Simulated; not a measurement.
**SrSi: geometry relaxation**

- system: SrSi (Cmcm, 8 atoms in the cell)
- method: DFT PBEsol, scalar-relativistic, plane waves, PAW, no spin polarisation

The structure derives from an entry of the Crystallography Open Database. It belongs to a series of runs on one base structure; here: uniaxial strain along c, a, b and atoms relaxed: +4.5 %. Figures and captions count atoms from 1; the log counts them from 0 in places.

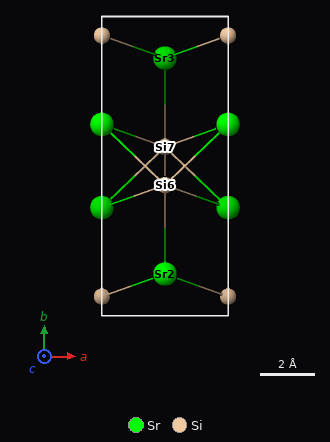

The input geometry (ball-and-stick view of the cell of the calculation, along the c axis; atoms are numbered from 1 in the order of the input). An atom can appear more than once, as a periodic image.

Summary

- outcome: converged
- space group (tolerance 0.01 Å): Cmcm (63)
- electrons treated: 56
- free energy: −16458.8672 eV
- Fermi energy: 7.770 eV
- gap on the k-point mesh: none (metallic)
- pressure: −1.16 GPa
- final volume: 219.19 Å³
- largest force (length of the vector) at the end: under 0.001 eV/Å
- final cell: a = 4.703 Å, b = 11.145 Å, c = 4.182 Å, α = 90.00°, β = 90.00°, γ = 90.00°
- hardware: 1 thread of Arm Neoverse V1, 24 GiB of memory available, shared host
- wall time: 3.1 min
- peak memory: 0.75 GiB

The input
```yaml
crystal:
  lattice:
    - [4.6939168858, 0.0, 0.0]
    - [0.0, 11.1263452515, 0.0]
    - [0.0, 0.0, 4.1822571047]
  atoms:
    - { symbol: Sr, position: [0.0, 0.3610039785, 0.25] }
    - { symbol: Sr, position: [0.5, 0.1389960215, 0.75] }
    - { symbol: Sr, position: [0.5, 0.8610039785, 0.25] }
    - { symbol: Sr, position: [0.0, 0.6389960215, 0.75] }
    - { symbol: Si, position: [0.0, 0.0636893857, 0.25] }
    - { symbol: Si, position: [0.5, 0.4363106143, 0.75] }
    - { symbol: Si, position: [0.5, 0.5636893857, 0.25] }
    - { symbol: Si, position: [0.0, 0.9363106143, 0.75] }
basis:
  ecutwfc: 420
kpoints:
  mp_grid: { grid: [8, 4, 10] }
hamiltonian:
  xc: pbesol
scf:
  occupations: { method: gaussian, width: 0.1 }
output:
  forces: true
  stress: true
  eigenvalues: true
relax:
  adjacent_minimum: "off"
  f_tol: 0.008
  max_steps: 40
  cell: { stress_tol: 0.015, fix: [c, angles] }
```

Command:
```bash
dft run input.yaml --threads 1 --pin off --max-ram 2560MiB --backend cpu --events-out ev --progress --plain --runs-dir out
```

Log
```
Engine: dft, aarch64-unknown-linux-gnu
Pseudopotentials: kind: paw
Pseudopotential: Sr, paw, valence charge 10, recommended cutoff 420 eV (normal), Sr.paw
Pseudopotential: Si, paw, valence charge 4, recommended cutoff 420 eV (normal), Si.paw
Functional definition: PBEsol
  exchange = pbesol_x
  correlation = pbesol_c
Crystal: 8 atoms, lattice volume = 218.423 Å³
Basis set: ecut = 420 eV, 4235 PW (Γ), exchange–correlation on 64×150×60 points (8 copies of the dense FFT grid, shifted against one another)
Bands: 36, of which v1, the nominal top of the filled ones, is band 28 counted from 1 (27 counted from 0)
Symmetry: 16 space group operations
Space group: Cmcm (ITA 63), of the structure as read, at distance tolerance 6.0e-5 Å
k-points: 90 of 320
Non-local potential: Sr, projectors of the file, l = 0: 3, l = 1: 2, l = 2: 2
Non-local potential: Si, projectors of the file, l = 0: 2, l = 1: 2, l = 2: 2
PAW form: soft (Blöchl's): semilocal exchange-correlation on the pseudo side does not see the compensation charge
PAW frozen core: Sr, regenerated for the run's functional, and the local potential with it (the file was generated under x = pbe(κ = 0.804, μ = 0.2195149727645171), c = pbe(β = 0.06672455060314922))
PAW frozen core: Si, regenerated for the run's functional, and the local potential with it (the file was generated under x = pbe(κ = 0.804, μ = 0.2195149727645171), c = pbe(β = 0.06672455060314922))
PAW one-centre angular grid: Sr, 110 points (default); XC on 64 Gauss nodes
PAW one-centre angular grid: Si, 110 points (default); XC on 64 Gauss nodes
Initial density: superposition of atomic densities (neutral atoms: chi_scale 0, normalization atom), corrected by the library's trained network
Initial wavefunctions: pseudopotential atomic-orbital guess
Functional: x = pbesol(κ = 0.804, μ = 0.12345679012345678), c = pbesol(β = 0.046)
SCF iter   1: F=—  HF=-16458.888902 eV  |F-HF|=—  |Δ(HF+E_count)|=         —  Δρ=3.32e-3  dr2=7.69e-2  ethr=1.77e-3  ⟨swp⟩=11.0  Hψ=19639  notcnv=0
preconditioner: auto → Kerker (q_TF=auto, 2.175 Å⁻¹)  [metal: Δε(μ)=0.019 eV  Ē_g=5.321 eV  σ=0.100 eV  W_gap=0.11  n_scr=42 (ndim 8)  ℏωp=12.3 eV  f_vac=0.000  D(μ)=2.46/eV (n_scr^D=6)]
SCF iter   2: F=—  HF=-16458.873342 eV  |F-HF|=—  |Δ(HF+E_count)|=   1.56e-2  Δρ=1.94e-3  dr2=2.76e-2  ethr=1.37e-4  ⟨swp⟩=1.8  Hψ=5217  notcnv=0  defer=4
SCF iter   3: F=—  HF=-16458.866448 eV  |F-HF|=—  |Δ(HF+E_count)|=   6.89e-3  Δρ=2.75e-4  dr2=1.37e-4  ethr=4.93e-5  ⟨swp⟩=2.0  Hψ=4117  notcnv=0  defer=4
SCF iter   4: F=—  HF=-16458.866492 eV  |F-HF|=—  |Δ(HF+E_count)|=   4.39e-5  Δρ=7.44e-5  dr2=2.03e-5  ethr=2.45e-7  ⟨swp⟩=2.7  Hψ=5920  notcnv=0  defer=4
SCF iter   5: F=—  HF=-16458.866542 eV  |F-HF|=—  |Δ(HF+E_count)|=   5.01e-5  Δρ=1.94e-5  dr2=9.89e-7  ethr=3.63e-8  ⟨swp⟩=2.2  Hψ=4103  notcnv=0  defer=5
SCF iter   6: F=-16458.866543 eV  HF=-16458.866543 eV  |F-HF|=1.52e-8  |Δ(HF+E_count)|=   2.48e-7  Δρ=4.21e-6  dr2=4.57e-8  ethr=1.79e-10  ⟨swp⟩=12.1  Hψ=18662  notcnv=0
SCF 1 converged in 6 iterations: F = -16458.866543 eV  dr2 = 4.57e-8
  greatest PAW one-centre occupation: 0.987 electrons in one spin orbital (limit 2), on the Sr atom at site 3 (counted from 0), in its partial waves of l = 0
relax step   1: F+E_penalty+E_count = -16458.86654260 eV  Δ(F+E_penalty+E_count) = +0.000e0 eV  max|allowed force component| = 2.724e-2 eV/Å  Δτ_max = 0.0000 Å  P = -1.037 GPa  Ω = 218.423 Å³  fix = [c, alpha, beta, gamma]  reactions: c -3.454 GPa  (6 SCF iters, dr2 threshold 1.00e-7 eV, accepted)
Crystal: 8 atoms, lattice volume = 219.412 Å³
Basis set: ecut = 420 eV, 4283 PW (Γ), exchange–correlation on 64×150×60 points (8 copies of the dense FFT grid, shifted against one another)
Initial density: handed on by an earlier stage of this run
Initial wavefunctions: those handed on with the density
iter 1 solved again at ethr=9.54e-7 eV; its pass at ethr=3.10e-3 eV (dr2=5.34e-4 eV) is discarded
SCF iter   1: F=—  HF=-16458.867181 eV  |F-HF|=—  |Δ(HF+E_count)|=         —  Δρ=2.93e-4  dr2=6.44e-4  ethr=9.54e-7  ⟨swp⟩=3.0  Hψ=18526  notcnv=0
preconditioner: auto → Kerker (q_TF=auto, 2.173 Å⁻¹)  [metal: Δε(μ)=0.007 eV  Ē_g=5.378 eV  σ=0.100 eV  W_gap=0.04  n_scr=42 (ndim 8)  ℏωp=12.3 eV  f_vac=0.000  D(μ)=2.32/eV (n_scr^D=6)]
SCF iter   2: F=—  HF=-16458.867084 eV  |F-HF|=—  |Δ(HF+E_count)|=   9.67e-5  Δρ=1.70e-4  dr2=2.30e-4  ethr=9.54e-7  ⟨swp⟩=1.2  Hψ=3271  notcnv=0
SCF iter   3: F=—  HF=-16458.867029 eV  |F-HF|=—  |Δ(HF+E_count)|=   5.43e-5  Δρ=2.69e-5  dr2=2.80e-6  ethr=4.11e-7  ⟨swp⟩=2.0  Hψ=4104  notcnv=0
SCF iter   4: F=—  HF=-16458.867080 eV  |F-HF|=—  |Δ(HF+E_count)|=   5.07e-5  Δρ=7.78e-6  dr2=1.43e-7  ethr=5.00e-9  ⟨swp⟩=2.1  Hψ=5454  notcnv=0
SCF iter   5: F=-16458.867080 eV  HF=-16458.867080 eV  |F-HF|=7.03e-9  |Δ(HF+E_count)|=   5.41e-9  Δρ=2.32e-6  dr2=1.44e-8  ethr=1.63e-10  ⟨swp⟩=7.4  Hψ=14640  notcnv=0
SCF 2 converged in 5 iterations: F = -16458.867080 eV  dr2 = 1.44e-8
relax step   2: F+E_penalty+E_count = -16458.86708020 eV  Δ(F+E_penalty+E_count) = -5.376e-4 eV  max|allowed force component| = 8.540e-3 eV/Å  Δτ_max = 0.0054 Å  P = -1.196 GPa  Ω = 219.412 Å³  energy of the carried Pulay correction = -6.498e-5 eV  fix = [c, alpha, beta, gamma]  reactions: c -3.493 GPa  (5 SCF iters, dr2 threshold 9.10e-8 eV, accepted)
Crystal: 8 atoms, lattice volume = 219.192 Å³
Basis set: ecut = 420 eV, 4275 PW (Γ), exchange–correlation on 64×150×60 points (8 copies of the dense FFT grid, shifted against one another)
iter 1 solved again at ethr=8.06e-8 eV; its pass at ethr=3.10e-3 eV (dr2=4.52e-5 eV) is discarded
SCF iter   1: F=—  HF=-16458.867136 eV  |F-HF|=—  |Δ(HF+E_count)|=         —  Δρ=8.93e-5  dr2=5.40e-5  ethr=8.06e-8  ⟨swp⟩=3.0  Hψ=18458  notcnv=0
preconditioner: auto → Kerker (q_TF=auto, 2.173 Å⁻¹)  [metal: Δε(μ)=0.018 eV  Ē_g=5.374 eV  σ=0.100 eV  W_gap=0.10  n_scr=42 (ndim 8)  ℏωp=12.3 eV  f_vac=0.000  D(μ)=2.35/eV (n_scr^D=6)]
SCF iter   2: F=—  HF=-16458.867175 eV  |F-HF|=—  |Δ(HF+E_count)|=   3.98e-5  Δρ=5.14e-5  dr2=1.92e-5  ethr=8.06e-8  ⟨swp⟩=1.2  Hψ=3271  notcnv=0
SCF iter   3: F=—  HF=-16458.867178 eV  |F-HF|=—  |Δ(HF+E_count)|=   2.30e-6  Δρ=7.44e-6  dr2=1.97e-7  ethr=3.42e-8  ⟨swp⟩=2.2  Hψ=4468  notcnv=0
SCF iter   4: F=—  HF=-16458.867179 eV  |F-HF|=—  |Δ(HF+E_count)|=   8.09e-7  Δρ=2.05e-6  dr2=1.25e-8  ethr=2.61e-11  ⟨swp⟩=8.2  Hψ=16932  notcnv=0
SCF iter   5: F=-16458.867179 eV  HF=-16458.867179 eV  |F-HF|=4.66e-10  |Δ(HF+E_count)|=   1.18e-9  Δρ=6.63e-7  dr2=1.11e-9  ethr=2.23e-11  ⟨swp⟩=2.8  Hψ=12276  notcnv=0
SCF 3 converged in 5 iterations: F = -16458.867179 eV  dr2 = 1.11e-9
relax step   3: F+E_penalty+E_count = -16458.86717860 eV  Δ(F+E_penalty+E_count) = -9.840e-5 eV  max|allowed force component| = 4.740e-4 eV/Å  Δτ_max = 0.0018 Å  P = -1.163 GPa  Ω = 219.192 Å³  energy of the carried Pulay correction = -5.055e-5 eV  fix = [c, alpha, beta, gamma]  reactions: c -3.486 GPa  (5 SCF iters, dr2 threshold 1.46e-8 eV, accepted)
Initial wavefunctions: pseudopotential atomic-orbital guess (no wavefunctions were taken with the density)
iter 1 solved again at ethr=7.27e-7 eV; its pass at ethr=3.10e-3 eV (dr2=4.07e-4 eV) is discarded
SCF iter   1: F=—  HF=-16458.867178 eV  |F-HF|=—  |Δ(HF+E_count)|=         —  Δρ=3.13e-6  dr2=8.78e-9  ethr=7.27e-7  ⟨swp⟩=3.4  Hψ=27157  notcnv=0
eigensolver tolerance schedule: the retry pair's looser diagonalisation over-reported the residual by 46367.81 of it (diagonalisation noise at an unbounded share of the residual, at the tolerance the schedule requests for it); recorded, not acted on — ethr = c·dr2/N_el stays at c = 1.0e-1
preconditioner: auto → Kerker (q_TF=auto, 2.173 Å⁻¹)  [metal: Δε(μ)=0.016 eV  Ē_g=5.375 eV  σ=0.100 eV  W_gap=0.09  n_scr=42 (ndim 8)  ℏωp=12.3 eV  f_vac=0.000  D(μ)=2.34/eV (n_scr^D=6)]
SCF iter   2: F=—  HF=-16458.867232 eV  |F-HF|=—  |Δ(HF+E_count)|=   5.41e-5  Δρ=1.65e-6  dr2=1.78e-9  ethr=1.57e-11  ⟨swp⟩=4.7  Hψ=11184  notcnv=0
SCF iter   3: F=—  HF=-16458.867232 eV  |F-HF|=—  |Δ(HF+E_count)|=   1.32e-9  Δρ=1.15e-6  dr2=9.21e-10  ethr=3.17e-12  ⟨swp⟩=1.0  Hψ=3240  notcnv=0
SCF iter   4: F=—  HF=-16458.867232 eV  |F-HF|=—  |Δ(HF+E_count)|=   1.28e-9  Δρ=1.01e-7  dr2=3.23e-11  ethr=1.65e-12  ⟨swp⟩=2.5  Hψ=5670  notcnv=0
SCF iter   5: F=—  HF=-16458.867232 eV  |F-HF|=—  |Δ(HF+E_count)|=  1.46e-11  Δρ=7.71e-8  dr2=1.04e-11  ethr=1.00e-12  ⟨swp⟩=9.0  Hψ=17517  notcnv=0
SCF iter   6: F=-16458.867232 eV  HF=-16458.867232 eV  |F-HF|=3.64e-12  |Δ(HF+E_count)|=    0.00e0  Δρ=3.49e-8  dr2=2.02e-12  ethr=1.00e-12  ⟨swp⟩=5.4  Hψ=13468  notcnv=0
SCF 4 converged in 6 iterations: F = -16458.867232 eV  dr2 = 2.02e-12
relax step   4: F+E_penalty+E_count = -16458.86723168 eV  Δ(F+E_penalty+E_count) = -5.308e-5 eV  max|allowed force component| = 4.763e-4 eV/Å  Δτ_max = 0.0000 Å  P = -1.162 GPa  Ω = 219.192 Å³  fix = [c, alpha, beta, gamma]  reactions: c -3.487 GPa  stress off target by 5.94e-3 GPa on what of the cell is left free  SCF on the basis re-selected at this cell (its energy is not comparable with the rows above)  (6 SCF iters)
```

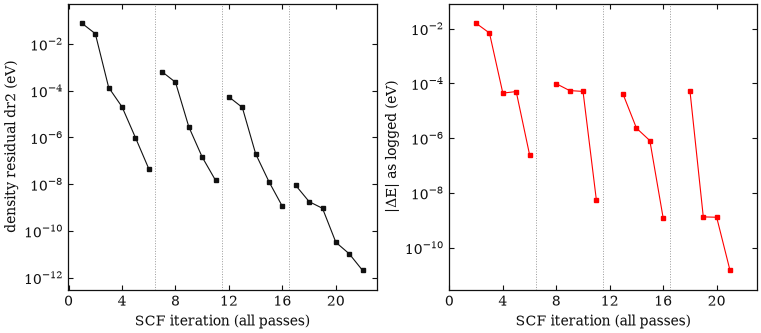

Convergence of the self-consistent field: density residual dr2 and size of the energy change against the SCF iteration. The dotted lines part the SCF passes of the relaxation: geometry steps, rejected trials and re-solves on a re-selected basis. The passes take 6, 5, 5 and 6 iterations.

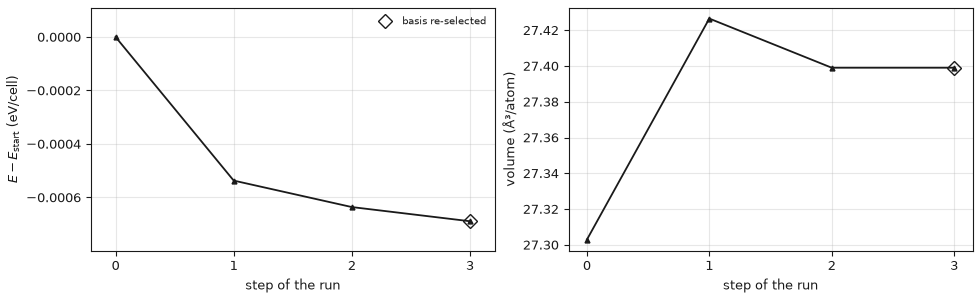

Progress of the relaxation, step by step (the first geometry is step 0 here and step 1 in the log). No atom moves by more than 0.005 Å relative to the cell. The volume changes by +0.4 %, with a 4.694 → 4.703 Å (+0.2 %), b 11.126 → 11.145 Å (+0.2 %), c stays at 4.182 Å. Distances before and after: Sr1–Si5 3.308 → 3.320 Å. The space group stays Cmcm (No. 63). The energy falls by 0.6 meV per cell of the calculation in 2 geometry steps. The largest force component goes from 0.027 to 0.00048 eV/Å. The pressure goes from −1.04 to −1.16 GPa. A last SCF at the same geometry on a re-selected plane-wave basis shifts the energy by −0.1 meV per cell of the calculation. (Atoms are counted from 1 in the order of the input.)

```
basis re-selected at this cell: Δ(F+E_penalty+E_count) = -5.308e-5 eV, ΔP = +0.000 GPa vs the last step (what re-selecting the basis moved, of the pressure what is left beyond the Pulay correction that the steps carried, after the strain that the cell walked since its last selection, with what the two solves' SCF thresholds leave and, on support functions, any second-order correction that the steps lacked; it is no measure of the basis error at this ecutwfc). This SCF's stress stands 5.94e-3 GPa from its target on what of the cell is left free (relax.cell.stress_tol is 1.50e-2 GPa) and its largest allowed force component is 4.76e-4 eV/Å (relax.f_tol is 8.00e-3 eV/Å): within both
SCF converged after 6 iterations
Free energy (F): -16458.867232 eV
Harris-Foulkes:  -16458.867232 eV  (|F-HF|=3.64e-12)
Internal energy: -16458.855533 eV  (E = F + TS)
E sigma→0 (E₀):  -16458.861382 eV
Entropy (-TS):   -0.011699 eV (-1.462 meV/atom)
Fermi energy:    7.769887 eV
--- Per-component energies (eV) ---
  E_band       = -355.894687
  E_kinetic    = 1139.872042
  E_local      = -2734.796136  (includes V_loc(G=0)·N_el)
  E_nonlocal   = 915.353347
  E_hartree    = 665.774580
  E_xc         = -904.799285
  E_vxc        = -832.759846  (∫ρ·V_xc dr)
  E_paw        = -12572.559745  (= ΣΔE_a)
  E_vpaw       = -175.113322  (= ΣTr[D̂ρ^β])
  E_aug_tail   = 0.000020  (compensation charges beyond the density's cutoff)
  E_ewald      = -2968.363988
  E_core_change = 0.663632  (= ΣΔE_core)
  E_smearing   = -0.011699  (= −TS)
  E_closure    = 0.000000  (closes the sum)
  Σ components = -16458.867232   (vs F -16458.867232, Δ=0.00e0)
--- Forces (eV/Å), atoms counted from 1 ---
  atom   1  Sr     0.00000000     0.00002634     0.00000000
  atom   2  Sr    -0.00000000    -0.00002634     0.00000000
  atom   3  Sr    -0.00000000     0.00002634     0.00000000
  atom   4  Sr     0.00000000    -0.00002634     0.00000000
  atom   5  Si     0.00000000    -0.00047629    -0.00000000
  atom   6  Si     0.00000000     0.00047629    -0.00000000
  atom   7  Si     0.00000000    -0.00047629    -0.00000000
  atom   8  Si     0.00000000     0.00047629    -0.00000000
  max |Σ_I F_I| component: 5.20e-18 eV/Å
--- Stress (GPa, compression-positive) ---
       -0.005282       0.000000       0.000000
        0.000000       0.005940       0.000000
        0.000000       0.000000      -3.486896
  P = ⅓ Tr σ = -1.1621 GPa (-11.621 kbar)
--- Band table (eV; the first three rows and the last of 90) ---
  k-point 0: bands = ["-27.5935", "-27.5691", "-27.5644", "-27.5401", "-9.9087", "-9.8016", "-9.7597", "-9.6964", "-9.6556", "-9.6409", "-9.6403", "-9.5771", "-9.5713", "-9.5590", "-9.5000", "-9.4729", "-1.8742", "-1.6091", "2.1387", "2.6089", "5.5863", "5.6744", "5.6783", "5.7427", "5.9080", "6.8499", "7.0464", "7.0954", "7.6447", "8.8549", "8.9642", "9.7783", "9.9796", "10.0544", "10.2270", "10.4751"]
  k-point 1: bands = ["-27.5915", "-27.5683", "-27.5639", "-27.5407", "-9.8978", "-9.8128", "-9.7534", "-9.6931", "-9.6812", "-9.6674", "-9.6402", "-9.5797", "-9.5574", "-9.5474", "-9.5083", "-9.4940", "-1.7870", "-1.5293", "2.1812", "2.5684", "4.8708", "5.1328", "5.7549", "5.7599", "5.9402", "6.8189", "7.6698", "7.7174", "7.9253", "8.5244", "8.9256", "9.1104", "9.9099", "10.0993", "10.1628", "10.1682"]
  k-point 2: bands = ["-27.5859", "-27.5662", "-27.5624", "-27.5427", "-9.8666", "-9.8430", "-9.7532", "-9.7356", "-9.6970", "-9.6840", "-9.6389", "-9.5876", "-9.5512", "-9.5495", "-9.5326", "-9.5207", "-1.5297", "-1.2917", "2.1989", "2.3174", "3.9871", "4.5583", "5.8155", "5.9661", "6.0344", "6.6276", "7.8927", "7.8952", "8.3043", "8.4745", "8.5201", "9.1468", "9.7035", "9.7384", "9.7893", "9.8295"]
  k-point 89: bands = ["-27.5580", "-27.5580", "-27.5580", "-27.5580", "-9.8375", "-9.8375", "-9.8375", "-9.8375", "-9.7033", "-9.7033", "-9.7033", "-9.7033", "-9.5712", "-9.5712", "-9.5712", "-9.5712", "0.2234", "0.2234", "0.2234", "0.2234", "5.3010", "5.3010", "5.3010", "5.3010", "6.1546", "6.1546", "6.1546", "6.1546", "8.2537", "8.2537", "8.2537", "8.2537", "11.5007", "11.5007", "11.5007", "11.5007"]
--- Relaxed structure (3 steps of the walk, 3 accepted, 1 SCFs on fresh bases) ---
  F+E_penalty+E_count = -16458.86723168 eV   max|allowed force component| = 4.763e-4 eV/Å   (the final SCF, on the basis selected at the relaxed cell)
  cell:  # Å, volume = 219.1923 Å³
    - [4.702546895691549, -3.5160261461419108e-130, 0.0]
    - [-8.334301984260305e-130, 11.145033693186157, 0.0]
    - [0.0, 0.0, 4.1822571047]
  atoms:
    - { symbol: Sr, position: [4.006868905168333e-38, 0.3613299215875674, 0.25] }
    - { symbol: Sr, position: [0.5, 0.13867007841243265, 0.75] }
    - { symbol: Sr, position: [0.5, 0.8613299215875674, 0.25] }
    - { symbol: Sr, position: [4.006868905168333e-38, 0.6386700784124326, 0.75] }
    - { symbol: Si, position: [4.006868905168333e-38, 0.06344430646505644, 0.25] }
    - { symbol: Si, position: [0.5, 0.4365556935349436, 0.75] }
    - { symbol: Si, position: [0.5, 0.5634443064650565, 0.25] }
    - { symbol: Si, position: [4.006868905168333e-38, 0.9365556935349437, 0.75] }
```

Trajectory as extended XYZ (Å, eV, eV/Å), 4 frames, from step=1 to step=4
```
8
Lattice="4.6939 0.0000 0.0000 0.0000 11.1263 0.0000 0.0000 0.0000 4.1823" Properties=species:S:1:pos:R:3:forces:R:3 step=1 energy=-16458.86654 pressure_GPa=-1.04
Sr    0.0000    4.0167    1.0456    0.0000   0.0174   0.0000
Sr    2.3470    1.5465    3.1367    0.0000  -0.0174   0.0000
Sr    2.3470    9.5798    1.0456    0.0000   0.0174   0.0000
Sr    0.0000    7.1097    3.1367    0.0000  -0.0174   0.0000
Si    0.0000    0.7086    1.0456    0.0000  -0.0272   0.0000
Si    2.3470    4.8545    3.1367    0.0000   0.0272   0.0000
Si    2.3470    6.2718    1.0456    0.0000  -0.0272   0.0000
Si    0.0000   10.4177    3.1367    0.0000   0.0272   0.0000
8
Lattice="4.7066 0.0000 0.0000 0.0000 11.1465 0.0000 0.0000 0.0000 4.1823" Properties=species:S:1:pos:R:3:forces:R:3 step=2 energy=-16458.86708 pressure_GPa=-1.20
Sr    0.0000    4.0294    1.0456    0.0000  -0.0085   0.0000
Sr    2.3533    1.5439    3.1367    0.0000   0.0085   0.0000
Sr    2.3533    9.6027    1.0456    0.0000  -0.0085   0.0000
Sr    0.0000    7.1171    3.1367    0.0000   0.0085   0.0000
Si    0.0000    0.7069    1.0456    0.0000   0.0048   0.0000
Si    2.3533    4.8664    3.1367    0.0000  -0.0048   0.0000
Si    2.3533    6.2802    1.0456    0.0000   0.0048   0.0000
Si    0.0000   10.4396    3.1367    0.0000  -0.0048   0.0000
8
Lattice="4.7025 0.0000 0.0000 0.0000 11.1450 0.0000 0.0000 0.0000 4.1823" Properties=species:S:1:pos:R:3:forces:R:3 step=3 energy=-16458.86718 pressure_GPa=-1.16
Sr    0.0000    4.0270    1.0456    0.0000   0.0000   0.0000
Sr    2.3513    1.5455    3.1367    0.0000   0.0000   0.0000
Sr    2.3513    9.5996    1.0456    0.0000   0.0000   0.0000
Sr    0.0000    7.1180    3.1367    0.0000   0.0000   0.0000
Si    0.0000    0.7071    1.0456    0.0000  -0.0005   0.0000
Si    2.3513    4.8654    3.1367    0.0000   0.0005   0.0000
Si    2.3513    6.2796    1.0456    0.0000  -0.0005   0.0000
Si    0.0000   10.4379    3.1367    0.0000   0.0005   0.0000
8
Lattice="4.7025 0.0000 0.0000 0.0000 11.1450 0.0000 0.0000 0.0000 4.1823" Properties=species:S:1:pos:R:3:forces:R:3 step=4 energy=-16458.86723 pressure_GPa=-1.16
Sr    0.0000    4.0270    1.0456    0.0000   0.0000   0.0000
Sr    2.3513    1.5455    3.1367    0.0000   0.0000   0.0000
Sr    2.3513    9.5996    1.0456    0.0000   0.0000   0.0000
Sr    0.0000    7.1180    3.1367    0.0000   0.0000   0.0000
Si    0.0000    0.7071    1.0456    0.0000  -0.0005   0.0000
Si    2.3513    4.8654    3.1367    0.0000   0.0005   0.0000
Si    2.3513    6.2796    1.0456    0.0000  -0.0005   0.0000
Si    0.0000   10.4379    3.1367    0.0000   0.0005   0.0000
```
